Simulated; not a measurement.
## amorphous 32Ga2O3-68GeO2 (mol %): does DFT keep the structure that the potential made?

How the cell was made: 69 atoms (12 Fe, 13 Ge, 44 O) placed at random at 3.56 g/cm^3, melted at 5000 K for 10 ps at fixed volume with the Morse and Coulomb pair potential with partial charges (Pedone, Malavasi, Menziani, Cormack and Segre, J. Phys. Chem. B 110, 11780 (2006)). Quenched from 5000 K to 300 K at 20 K/ps and fixed volume, held 5 ps, then minimised at fixed cell. Then Fe was replaced by Ga and the cell scaled by 1.006 (the potential has no terms for the new elements, so the cell is a start for a DFT relaxation). It then ran for 0.32 ps of ab initio molecular dynamics with the program (PBE, PAW, plane waves); the last two thirds are averaged (106 frames, mean temperature 680 K). Composition: Ga 17.4, Ge 18.8, O 63.8 atom %, 69 atoms, 3.746 g/cm³.

The question is how far the functional moves the structure, and what X-rays and neutrons would then show.

The step of 1 fs has to resolve the fastest vibration, that of the lightest atoms and stiffest bonds. The volume is fixed, since the run is too short for a cell to find its own. One k-point, Γ, is the usual economy for a cell of this size.

The input, input.yaml:

```yaml
crystal:
  lattice:
    - [10.3277, 0.0, 0.0]
    - [0.0, 10.3277, 0.0]
    - [0.0, 0.0, 10.3277]
  atoms:
    - { symbol: Ga, position: [0.55246, 0.49285, 0.86905] }
    - { symbol: Ga, position: [0.6447, 0.56521, 0.44183] }
    - { symbol: Ga, position: [0.09502, 0.6225, 0.77124] }
    - { symbol: Ga, position: [0.53927, 0.29722, 0.6092] }
[... 63 atom lines left out ...]
    - { symbol: O, position: [0.46269, 0.58237, 0.48097] }
    - { symbol: O, position: [0.73664, 0.67002, 0.67179] }
kpoints:
  mp_grid: { grid: [1, 1, 1] }
hamiltonian:
  xc: pbe
scf:
  occupations: { method: gaussian, width: 0.05 }
output:
  forces: true
md:
  timestep: 1.0
  n_steps: 316
  ensemble: nvt_nose_hoover
  temperature: 600
  initial_velocities: maxwell_boltzmann
  seed: 2259
```

```console
$ dft run input.yaml --threads 4 --pin off --max-ram 8192MiB --backend cpu --events-out ev --progress --plain --runs-dir out
```

```text
Warning: md: disabling space-group detection — thermal motion breaks the input geometry's symmetry, so no spatial operation reduces the k-mesh or symmetrises the density; time reversal is kept, so that k and −k are [...]
Warning: RAYON_NUM_THREADS=4 ignored (pool sized by the plan → 4); use --threads N
Engine: dft, x86_64-unknown-linux-gnu
Pseudopotential: Ga, paw, valence charge 13, recommended cutoff 420 eV (normal), Ga.paw
Pseudopotential: Ge, paw, valence charge 14, recommended cutoff 420 eV (normal), Ge.paw
Pseudopotential: O, paw, valence charge 6, recommended cutoff 420 eV (normal), O.paw
Functional definition: PBE
Crystal: 69 atoms, lattice volume = 1101.567 Å³
Basis set: ecut = 420 eV, 21559 PW (Γ), exchange–correlation on 144×144×144 points (8 copies of the dense FFT grid, shifted against one another)
Bands: 370, of which v1, the nominal top of the filled ones, is band 301 counted from 1 (300 counted from 0)
k-points: 1
[... other set-up lines, SCF lines and steps between those shown are left out ...]
md step     0: t =     0.00 fs  T =   600.0 K  F+E_penalty+E_count = -126190.60198342 eV  E_kin = 5.273808 eV  conserved = -126185.32817547 eV  (9 SCF iters)
md step    31: t =    31.00 fs  T =   556.6 K  F+E_penalty+E_count = -126190.21344877 eV  E_kin = 4.892278 eV  conserved = -126185.32901814 eV  (4 SCF iters)
md step    62: t =    62.00 fs  T =   597.8 K  F+E_penalty+E_count = -126190.47107366 eV  E_kin = 5.254837 eV  conserved = -126185.32648480 eV  (4 SCF iters)
md step    93: t =    93.00 fs  T =   619.4 K  F+E_penalty+E_count = -126190.49690830 eV  E_kin = 5.444216 eV  conserved = -126185.32711944 eV  (3 SCF iters)
md step   124: t =   124.00 fs  T =   617.8 K  F+E_penalty+E_count = -126190.30823671 eV  E_kin = 5.429961 eV  conserved = -126185.32804098 eV  (3 SCF iters)
md step   155: t =   155.00 fs  T =   658.7 K  F+E_penalty+E_count = -126190.43541014 eV  E_kin = 5.790049 eV  conserved = -126185.32768196 eV  (4 SCF iters)
md step   186: t =   186.00 fs  T =   737.6 K  F+E_penalty+E_count = -126190.87243151 eV  E_kin = 6.482832 eV  conserved = -126185.32898030 eV  (4 SCF iters)
md step   217: t =   217.00 fs  T =   657.2 K  F+E_penalty+E_count = -126189.90602480 eV  E_kin = 5.776601 eV  conserved = -126185.32660950 eV  (4 SCF iters)
md step   248: t =   248.00 fs  T =   685.7 K  F+E_penalty+E_count = -126189.95241705 eV  E_kin = 6.027386 eV  conserved = -126185.32447274 eV  (3 SCF iters)
md step   279: t =   279.00 fs  T =   750.9 K  F+E_penalty+E_count = -126190.54505258 eV  E_kin = 6.600332 eV  conserved = -126185.32860604 eV  (4 SCF iters)
md step   310: t =   310.00 fs  T =   704.2 K  F+E_penalty+E_count = -126190.46774468 eV  E_kin = 6.189975 eV  conserved = -126185.32698519 eV  (9 SCF iters)
md step   316: t =   316.00 fs  T =   725.1 K  F+E_penalty+E_count = -126190.75709801 eV  E_kin = 6.373826 eV  conserved = -126185.32780683 eV  (9 SCF iters)
[... last step's energies and forces left out ...]
--- MD trajectory: 316 steps, t = 0.0 → 316.0 fs ---
  final state: T = 725.1 K   F+E_penalty+E_count = -126190.75709801 eV   E_kin = 6.373826 eV
  conserved energy: peak-to-peak 5.237e-3 eV (7.589e-5 eV/atom) over 316.0 fs
```

It took 18 min on 4 threads of Intel(R) Xeon(R) 6975P-C (Granite Rapids) (shared host), peak memory 1.7 GiB.

S(Q) is the Faber–Ziman total, Σ ci cj fi fj (Sij − 1)/⟨f⟩² + 1. Below 4 Å⁻¹ the partials are summed on the cell's own reciprocal vectors (from 0.61 Å⁻¹) and folded with a Gaussian of σ = 0.13 Å⁻¹; above it they are transforms of g(r) out to 7.0 Å, tapered over the last 40 %. The fold lowers sharp peaks, and with so few vectors their positions are good to about 0.1 Å⁻¹. X-rays take neutral-atom form factors, neutrons coherent lengths (Ga 7.288, Ge 8.185, O 5.8037 fm). G(r) = 4πrρ₀[g(r) − 1] carries the resolution of a Lorch-windowed transform up to 20 Å⁻¹. The patterns are simulated, not measured. The cell is small: beyond half the box only the part of each shell inside it is counted, and low-Q values rest on few vectors.

| pair | counted to (Å) | mean distance, DFT (Å) | neighbours, DFT |
| --- | --- | --- | --- |
| Ge–O | 2.42 | 1.81 | 4.11 |
| Ga–O | 2.72 | 1.99 | 4.63 |
| O–O | 3.52 | 2.98 | 7.96 |
| Ge–Ge | 4.00 | 3.32 | 2.46 |
| Ga–Ge | 4.04 | 3.42 | 2.98 |

Neighbours are of the second element around the first, counted to the first minimum of the DFT pair function.

```csv
Q (Å⁻¹),X-ray,neutron
1.0,-0.15,0.26
1.3,0.49,0.75
1.6,0.74,0.85
1.9,1.06,0.94
2.2,1.09,0.68
2.5,0.96,0.62
2.8,0.62,0.69
3.1,0.49,0.73
3.4,0.75,0.95
3.7,0.98,1.00
4.0,1.32,1.18
4.3,1.63,1.41
4.6,1.45,1.45
4.9,0.95,1.22
5.2,0.64,0.89
5.5,0.73,0.73
5.8,0.95,0.74
6.1,1.04,0.80
6.4,1.00,0.87
6.7,0.95,0.97
7.0,0.95,1.08
7.3,1.00,1.15
7.6,1.09,1.15
7.9,1.15,1.11
8.2,1.12,1.07
8.5,1.01,1.02
8.8,0.91,0.95
9.1,0.89,0.90
9.4,0.93,0.89
9.7,0.97,0.91
10.0,1.00,0.95
10.3,1.00,1.00
10.6,1.01,1.04
10.9,1.04,1.07
11.2,1.06,1.08
11.5,1.04,1.06
11.8,1.02,1.03
```

Maxima of G(r), r in Å (Å⁻²): X-ray: 1.83 (2.11), 3.33 (2.48), 4.65 (0.69), 5.75 (0.66); neutron: 1.83 (3.24), 3.06 (0.52), 4.38 (0.67), 5.71 (0.20).

Bonded neighbours (only these pairs count: cutoffs Ga–O 2.72 Å, Ge–O 2.42 Å): Ga: 3 3.9 %, 4 33 %, 5 57 %, 6 6.1 %; Ge: 4 89 %, 5 11 %; O: 2 53 %, 3 46 %, 4 0.9 %. Bridging oxygens per network former of four or fewer bonds: Ge: Q1 8.6 %, Q2 40 %, Q3 43 %, Q4 8.6 %. Oxygen by network formers bound (Si, B, P, Ge and Al count): none 15 %, one 49 %, two 36 %. O–Ge–O peak at 106°, Ge–O–Ge peak at 134° and O–Ga–O peak at 94°. These counts come from 15 frames.

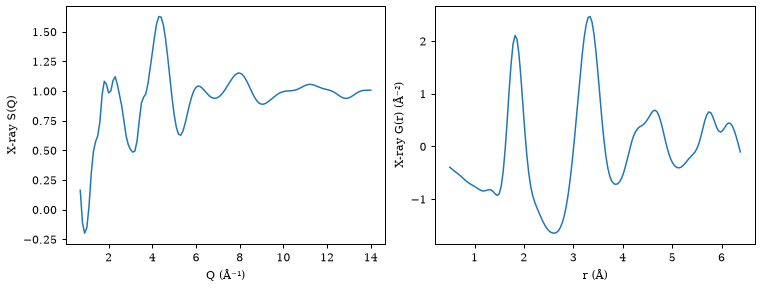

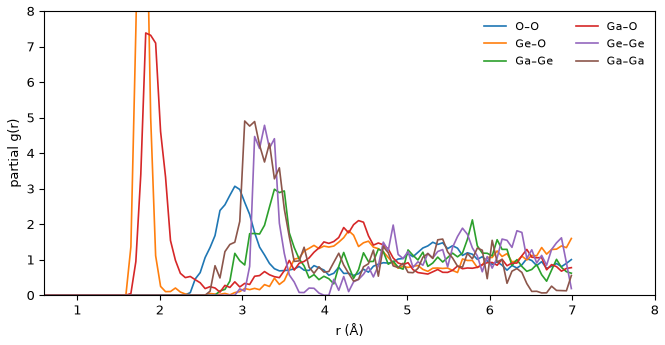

**Reading.** Anions around each cation, with the position of the first peak: Ga 4.6 (Ga–O 1.86 Å, to 2.72 Å) and Ge 4.1 (Ge–O 1.79 Å, to 2.42 Å). The weights that differ most between the probes (X-ray, neutron): O–O 0.10 and 0.32, Ga–Ge 0.24 and 0.09 and Ge–Ge 0.13 and 0.06. So short a run can't rebuild the bonding pattern of the start.

[Logs are printed without paths, hosts, clocks, repeated set-up lines and the standing remarks that a program may print on its own settings, such as how far it seeks lower states.]
